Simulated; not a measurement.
**Single-point calculation, with input and output: Ta2Os6Si**

System: Ta2Os6Si (slab, 9 atoms in the cell).
Method: DFT PBE+D3(BJ), scalar-relativistic, plane waves, PAW, no spin polarisation.

The structure derives from a Materials Project entry. Figures and captions count atoms from 1; the log counts them from 0 in places.

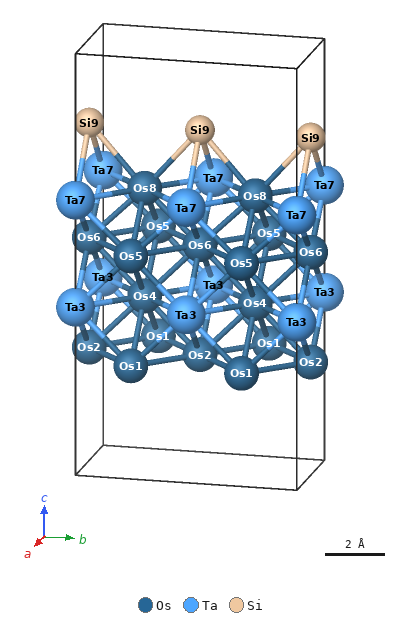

The structure as given in the input (ball-and-stick view of the 1 × 2 repeat of the cell, with the vacuum cut short, seen slightly off an axis; atoms are numbered from 1 in the order of the input).

## Input file
```yaml
crystal:
  lattice:
    - [3.902004463, 0.0, 0.0]
    - [0.0, 3.902004463, 0.0]
    - [0.0, 0.0, 22.7788208632]
  atoms:
    - { symbol: Os, position: [0.0, 0.5, 0.1756017146] }
    - { symbol: Os, position: [0.5, 0.0, 0.1756017146] }
    - { symbol: Ta, position: [0.0, 0.0, 0.2612515489] }
    - { symbol: Os, position: [0.5, 0.5, 0.2612515489] }
    - { symbol: Os, position: [0.0, 0.5, 0.3469915585] }
    - { symbol: Os, position: [0.5, 0.0, 0.3469915585] }
    - { symbol: Ta, position: [0.0, 0.0, 0.4282986145] }
    - { symbol: Os, position: [0.5, 0.5, 0.4292944276] }
    - { symbol: Si, position: [0.5, 1.0, 0.5258753706] }
basis:
  ecutwfc: 420
kpoints:
  mp_grid: { grid: [7, 7, 1] }
hamiltonian:
  xc: pbe
  dispersion: d3bj
scf:
  occupations: { method: gaussian, width: 0.1 }
output:
  forces: true
  eigenvalues: true
efield:
  axis: 3
  dipole_correction: true
  ramp_width: 0.04
```

Hardware: 1 thread of Intel Xeon @ 2.70GHz, 189 GiB of memory available, shared host.

Launch command:
```bash
dft run input.yaml --threads 1 --pin off --max-ram 3072MiB --backend cpu --events-out ev --progress --plain --runs-dir out
```

## The program's output
```
Engine: dft, x86_64-unknown-linux-gnu
Pseudopotentials: kind: paw
Pseudopotential: Os, paw, valence charge 16, recommended cutoff 420 eV (normal), Os.paw
Pseudopotential: Ta, paw, valence charge 13, recommended cutoff 420 eV (normal), Ta.paw
Pseudopotential: Si, paw, valence charge 4, recommended cutoff 420 eV (normal), Si.paw
Functional definition: PBE
  parameter kappa = 0.804
  parameter beta = 0.06672455060314922
  exchange = pbe_x(kappa = kappa, mu = beta*pi^2/3)
  correlation = pbe_c(beta = beta)
Crystal: 9 atoms, lattice volume = 346.822 Å³
Basis set: ecut = 420 eV, 6845 PW (Γ), exchange–correlation on 54×54×320 points (8 copies of the dense FFT grid, shifted against one another)
Bands: 76, of which v1, the nominal top of the filled ones, is band 63 counted from 1 (62 counted from 0)
Symmetry: 4 space group operations
Space group: Pmm2 (ITA 25), of the structure as read, at distance tolerance 7.0e-5 Å
k-points: 16 of 49
Non-local potential: Os, projectors of the file, l = 0: 3, l = 1: 2, l = 2: 2, l = 3: 1
Non-local potential: Ta, projectors of the file, l = 0: 3, l = 1: 2, l = 2: 2, l = 3: 1
Non-local potential: Si, projectors of the file, l = 0: 2, l = 1: 2, l = 2: 2
PAW form: soft (Blöchl's): semilocal exchange-correlation on the pseudo side does not see the compensation charge
PAW one-centre angular grid: Os, 590 points (default); XC on 64 Gauss nodes
PAW one-centre angular grid: Ta, 590 points (default); XC on 64 Gauss nodes
PAW one-centre angular grid: Si, 110 points (default); XC on 64 Gauss nodes
Initial density: superposition of atomic densities (neutral atoms: chi_scale 0, normalization atom), corrected by the library's trained network
Initial wavefunctions: pseudopotential atomic-orbital guess
Functional: x = pbe(κ = 0.804, μ = 0.2195149727645171), c = pbe(β = 0.06672455060314922)
SCF iter   1: F=—  HF=-88806.415669 eV  |F-HF|=—  |Δ(HF+E_count)|=         —  Δρ=8.52e-3  dr2=2.33e0  ethr=1.77e-3  p=-0.045 e·Å  D=-2.37e-2 V/Å  ΔV_dip=0.54 eV  dr2_dipole=1.18e0  V_vac-E_F(+/−)=5.18/4.64 eV  ⟨swp⟩=9.2  Hψ=5880  notcnv=0
efield: sawtooth ramp at fractional position 0.8307 (placed from the atoms, in the widest stretch of the axis that holds none; the zero of the levels goes with the place), width 0.0400; the density the first Hamiltonian is built on has a dipole p = -0.045 e·Å; the dipole correction subtracts the counter field D = -2.37e-2 V/Å, which shifts the + side's vacuum level by +0.54 eV against the − side's; the planar-averaged density in the ramp window peaks in size at 1.2e-5 e/Å³
preconditioner: auto → LDOS  [metal: Δε(μ)=0.015 eV  Ē_g=4.959 eV  σ=0.100 eV  W_gap=0.09  n_scr=72 (ndim 8)  ℏωp=15.7 eV  f_vac=0.515  D(μ)=10.65/eV (n_scr^D=88)  β→1.0]
SCF iter   2: F=—  HF=-88806.379453 eV  |F-HF|=—  |Δ(HF+E_count)|=   3.62e-2  Δρ=2.63e-3  dr2=3.47e-2  ethr=1.77e-3  p=-0.021 e·Å  D=-1.11e-2 V/Å  ΔV_dip=0.25 eV  dr2_dipole=9.10e-4  V_vac-E_F(+/−)=5.15/4.90 eV  ⟨swp⟩=1.0  Hψ=1408  notcnv=0
SCF iter   3: F=—  HF=-88806.378688 eV  |F-HF|=—  |Δ(HF+E_count)|=   7.65e-4  Δρ=1.35e-3  dr2=9.35e-3  ethr=2.75e-5  p=-0.022 e·Å  D=-1.16e-2 V/Å  ΔV_dip=0.27 eV  dr2_dipole=1.18e-3  V_vac-E_F(+/−)=5.17/4.90 eV  ⟨swp⟩=3.0  Hψ=2223  notcnv=0  defer=16
SCF iter   4: F=—  HF=-88806.377253 eV  |F-HF|=—  |Δ(HF+E_count)|=   1.44e-3  Δρ=2.45e-4  dr2=6.24e-4  ethr=7.42e-6  p=-0.022 e·Å  D=-1.15e-2 V/Å  ΔV_dip=0.26 eV  dr2_dipole=4.27e-5  V_vac-E_F(+/−)=5.17/4.91 eV  ⟨swp⟩=2.1  Hψ=1549  notcnv=0  defer=16
SCF iter   5: F=—  HF=-88806.377283 eV  |F-HF|=—  |Δ(HF+E_count)|=   3.02e-5  Δρ=6.13e-5  dr2=3.34e-5  ethr=4.95e-7  p=-0.022 e·Å  D=-1.17e-2 V/Å  ΔV_dip=0.27 eV  dr2_dipole=3.85e-7  V_vac-E_F(+/−)=5.18/4.91 eV  ⟨swp⟩=2.2  Hψ=1532  notcnv=0  defer=16
SCF iter   6: F=—  HF=-88806.376680 eV  |F-HF|=—  |Δ(HF+E_count)|=   6.04e-4  Δρ=1.63e-5  dr2=2.59e-6  ethr=2.65e-8  p=-0.023 e·Å  D=-1.18e-2 V/Å  ΔV_dip=0.27 eV  dr2_dipole=6.96e-8  V_vac-E_F(+/−)=5.18/4.91 eV  ⟨swp⟩=2.1  Hψ=1672  notcnv=0  defer=10
SCF iter   7: F=—  HF=-88806.376680 eV  |F-HF|=—  |Δ(HF+E_count)|=   4.55e-7  Δρ=5.26e-6  dr2=1.94e-7  ethr=2.05e-9  p=-0.023 e·Å  D=-1.19e-2 V/Å  ΔV_dip=0.27 eV  dr2_dipole=1.81e-9  V_vac-E_F(+/−)=5.18/4.91 eV  ⟨swp⟩=2.2  Hψ=1751  notcnv=0  defer=8
SCF iter   8: F=-88806.376680 eV  HF=-88806.376680 eV  |F-HF|=1.62e-8  |Δ(HF+E_count)|=   7.71e-8  Δρ=1.77e-6  dr2=2.99e-8  ethr=7.94e-11  p=-0.023 e·Å  D=-1.19e-2 V/Å  ΔV_dip=0.27 eV  dr2_dipole=6.15e-9  V_vac-E_F(+/−)=5.18/4.91 eV  ⟨swp⟩=13.8  Hψ=5944  notcnv=0
SCF 1 converged in 8 iterations: F = -88806.376680 eV  dr2 = 2.99e-8
  greatest PAW one-centre occupation: 1.000 electrons in one spin orbital (limit 2), on the Os atom at site 5 (counted from 0), in its partial waves of l = 0
SCF converged after 8 iterations
Free energy (F): -88806.376680 eV
Harris-Foulkes:  -88806.376680 eV  (|F-HF|=1.62e-8)
Internal energy: -88806.315993 eV  (E = F + TS)
E sigma→0 (E₀):  -88806.346336 eV
Entropy (-TS):   -0.060687 eV (-6.743 meV/atom)
Fermi energy:    5.532730 eV
Dipole field:    D = -0.011991 V/Å  (p = -0.022984 e·Å, saw-weighted, corrected)
Work function:   Φ+ = 5.1827 eV   Φ− = 4.9096 eV
Levels:          The Fermi level and band energies are counted from a zero that moves with the ramp; work functions are not
--- Per-component energies (eV) ---
  E_band       = -2830.199878
  E_kinetic    = 4135.976531
  E_local      = -156177.604321  (includes V_loc(G=0)·N_el)
  E_nonlocal   = 44.371391
  E_hartree    = 76401.072213
  E_xc         = -2084.893198
  E_vxc        = -2148.688586  (∫ρ·V_xc dr)
  E_paw        = -71375.932358  (= ΣΔE_a)
  E_vpaw       = -1484.929284  (= ΣTr[D̂ρ^β])
  E_aug_tail   = -0.000177  (compensation charges beyond the density's cutoff)
  E_efield     = 0.000138  (sawtooth field / dipole correction)
  E_vefield    = -1.462087  (∫n·V_field dr)
  E_ewald      = 60254.803767
  E_disp       = -4.109979  (pairwise vdW)
  E_smearing   = -0.060687  (= −TS)
  E_closure    = -0.000000  (closes the sum)
  Σ components = -88806.376680   (vs F -88806.376680, Δ=0.00e0)
--- Forces (eV/Å), atoms counted from 1 ---
  atom   1  Os     0.00000000     0.00000000     0.56865213
  atom   2  Os     0.00000000     0.00000000     0.45648564
  atom   3  Ta     0.00000000     0.00000000    -0.44448647
  atom   4  Os     0.00000000     0.00000000    -0.61537887
  atom   5  Os     0.00000000     0.00000000    -0.05029054
  atom   6  Os     0.00000000     0.00000000    -0.47196682
  atom   7  Ta     0.00000000     0.00000000     1.30612638
  atom   8  Os     0.00000000     0.00000000     1.62370429
  atom   9  Si     0.00000000     0.00000000    -2.37282808
  max |Σ_I F_I| component: 1.77e-5 eV/Å
--- Band table (eV; the first three rows and the last of 16) ---
  k-point 0: bands = ["-80.4167", "-80.3304", "-80.2754", "-80.1071", "-80.0568", "-79.9983", "-62.2193", "-62.0989", "-40.0671", "-40.0646", "-40.0596", "-39.8729", "-39.8628", "-39.8032", "-39.7177", "-39.6907", "-39.6800", "-39.5767", "-39.5719", "-39.4698", "-39.4193", "-39.4024", "-39.3892", "-39.3778", "-39.3274", "-39.3169", "-28.8031", "-28.7252", "-28.6840", "-28.6515", "-28.6500", "-28.6435", "-3.7776", "-2.4057", "-1.3030", "-0.6655", "-0.6241", "-0.5168", "-0.0761", "0.0630", "0.1742", "0.1754", "0.7223", "0.8407", "0.8949", "1.6990", "1.7122", "2.3290", "3.2818", "3.8330", "3.9007", "3.9415", "3.9750", "4.0593", "4.7924", "5.2264", "5.2884", "5.5566", "5.8206", "5.8616", "6.4330", "6.4676", "6.4955", "6.9897", "7.1069", "7.4948", "7.4971", "7.7115", "7.8556", "8.2706", "8.4808", "8.7592", "9.0371", "9.0712", "9.1673", "9.5876"]
  k-point 1: bands = ["-80.4162", "-80.3283", "-80.2777", "-80.1047", "-80.0593", "-79.9984", "-62.2193", "-62.0989", "-40.0717", "-40.0504", "-40.0372", "-39.8626", "-39.8618", "-39.8084", "-39.7301", "-39.6792", "-39.6581", "-39.5970", "-39.5901", "-39.4654", "-39.4194", "-39.3997", "-39.3859", "-39.3785", "-39.3475", "-39.3370", "-28.8015", "-28.7346", "-28.6878", "-28.6598", "-28.6553", "-28.6429", "-3.4833", "-2.1943", "-1.1075", "-0.4525", "-0.4219", "-0.3147", "0.1309", "0.2308", "0.2961", "0.3336", "0.9284", "1.0585", "1.0762", "1.6910", "1.7855", "2.4046", "3.4066", "3.5301", "3.7887", "3.7896", "3.9069", "3.9568", "4.7500", "5.0384", "5.1393", "5.4363", "5.7092", "5.7517", "5.8068", "6.3580", "6.3904", "6.6488", "6.9397", "7.2610", "7.2821", "7.3060", "7.3892", "7.8146", "8.3311", "8.3464", "8.8819", "8.9392", "9.0854", "9.3808"]
  k-point 2: bands = ["-80.4149", "-80.3227", "-80.2838", "-80.0979", "-80.0663", "-79.9987", "-62.2192", "-62.0988", "-40.0710", "-40.0085", "-39.9982", "-39.8779", "-39.8354", "-39.8056", "-39.7275", "-39.6600", "-39.6517", "-39.6228", "-39.6201", "-39.4582", "-39.4176", "-39.4052", "-39.4024", "-39.3867", "-39.3777", "-39.3758", "-28.7980", "-28.7556", "-28.6961", "-28.6811", "-28.6638", "-28.6421", "-2.6593", "-1.6560", "-0.5814", "-0.1135", "0.1877", "0.2899", "0.6370", "0.6766", "0.7294", "0.8742", "1.2924", "1.4978", "1.6419", "1.8308", "1.9704", "2.4190", "2.9595", "3.1599", "3.5200", "3.7351", "3.9086", "3.9581", "4.1067", "4.3268", "4.7041", "4.9841", "5.2035", "5.2396", "5.4048", "5.7558", "5.8522", "5.8879", "6.1819", "6.3621", "6.4780", "6.8846", "6.9859", "7.4980", "7.8789", "8.2981", "8.4493", "8.4641", "8.6225", "8.8989"]
  k-point 15: bands = ["-80.4117", "-80.3156", "-80.2919", "-80.0851", "-80.0795", "-79.9997", "-62.2186", "-62.0981", "-40.2339", "-40.0130", "-40.0051", "-39.9828", "-39.9416", "-39.7714", "-39.7584", "-39.7479", "-39.6521", "-39.5606", "-39.4963", "-39.4382", "-39.4209", "-39.3925", "-39.3797", "-39.3658", "-39.3334", "-39.2683", "-28.7889", "-28.7466", "-28.7071", "-28.6738", "-28.6692", "-28.6367", "-1.0174", "-0.7779", "-0.7278", "-0.4296", "-0.3405", "0.3984", "0.7124", "0.7844", "0.9276", "2.2816", "2.4068", "2.5888", "2.7927", "2.8186", "3.0228", "3.1092", "3.2760", "3.3432", "3.3861", "3.5465", "3.6513", "3.7722", "3.8753", "4.1154", "4.2459", "4.4363", "4.5398", "4.6951", "4.8373", "5.0290", "5.0589", "5.4270", "5.5758", "5.6272", "6.0584", "6.5777", "7.3081", "7.4828", "7.9546", "8.0993", "8.2155", "8.3782", "9.0621", "9.1965"]
```

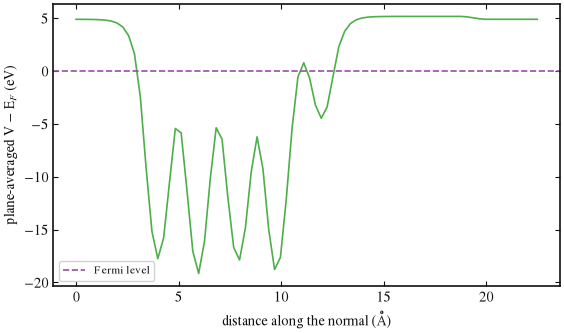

Plane average of the electrostatic potential energy of an electron across the cell, from the Fermi level. The vacuum level lies 5.18 eV above the Fermi level on the upper side and 4.91 eV on the lower.

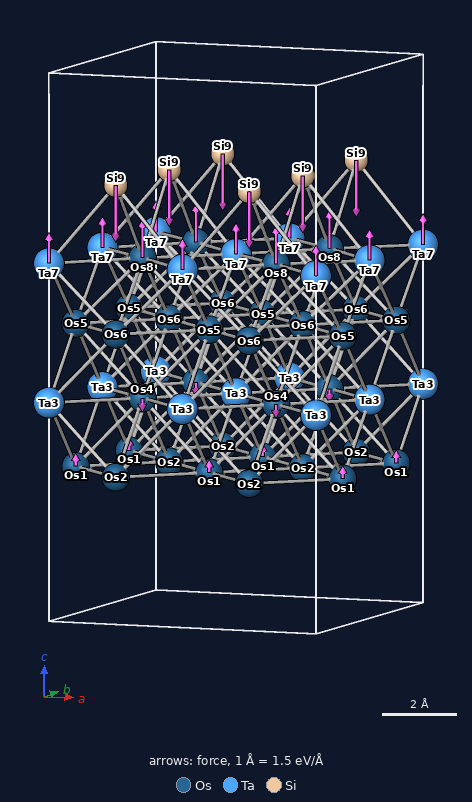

Forces on the atoms as pink arrows (ball-and-stick view of the 2 × 2 repeat of the cell, with the vacuum cut short, seen slightly off an axis; atoms are numbered from 1 in the order of the input); the smallest are left out. The largest act on Si9 (2.37 eV/Å); Os8 (1.62 eV/Å); Ta7 (1.31 eV/Å). The geometry is not a stationary point of this energy.

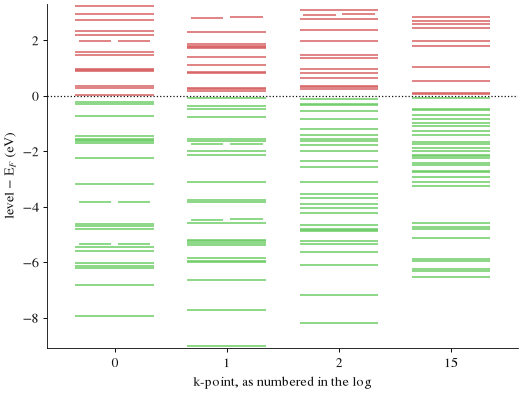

Kohn–Sham levels near the Fermi level (dotted) at the few k-points that the log prints; levels within 0.02 eV of each other stand side by side. The system is metallic on the full mesh.

## Key numbers

| quantity | value |
| --- | --- |
| outcome | converged |
| electrons treated | 126 |
| free energy | −88806.3767 eV |
| work function, top face | 5.18 eV |
| work function, bottom face | 4.91 eV |
| Fermi energy | 5.533 eV |
| gap on the k-point mesh | none (metallic) |
| work function (upper face) | 5.18 eV |
| largest force (length of the vector) | 2.373 eV/Å |
| wall time | 54 s |
| peak memory | 0.7 GiB |

Spin–orbit coupling is left out, which matters for Os and Ta.
